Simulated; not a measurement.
# Atoms in Co₂Ge

Co₂Ge (space group Pnma, No. 62), with a = 5.090 Å, b = 3.867 Å and c = 7.278 Å. This is the relaxed structure, by RPBE.

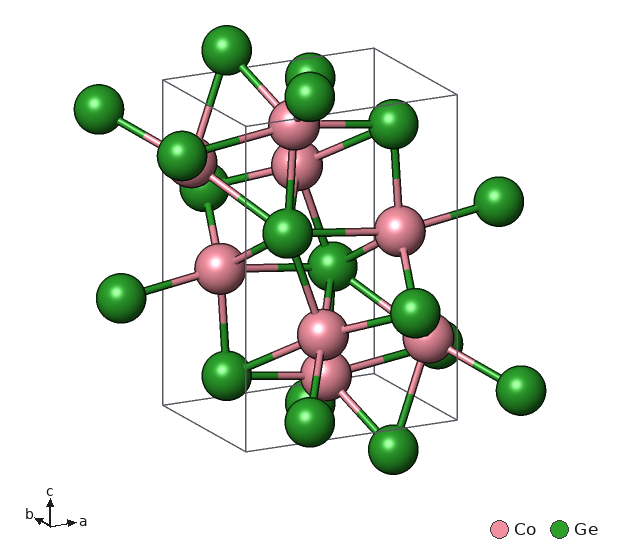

Thin lines mark the conventional cell. Atoms beyond the cell are drawn where they complete the neighbours of those inside.

Of the 8 Co atoms in the cell, 4 have five Ge neighbours, four at 2.37–2.42 Å and one at 2.72 Å. The other 4 have five Ge neighbours, three at 2.44–2.53 Å and two at 2.66 Å, at the corners of a distorted square pyramid. Each Ge is bound to ten Co. Taken together, the bonds run through the whole crystal in three dimensions.

With 4 formula units in a cell of 143.3 Å³ the density is 8.83 g/cm³.

Run time: 6.5 min on 4 threads of Arm Neoverse V1, shared host (cell relaxation, RPBE, spin-polarised, Co2Ge, 12 atoms, k-mesh 6×6×4, cutoff 420 eV).
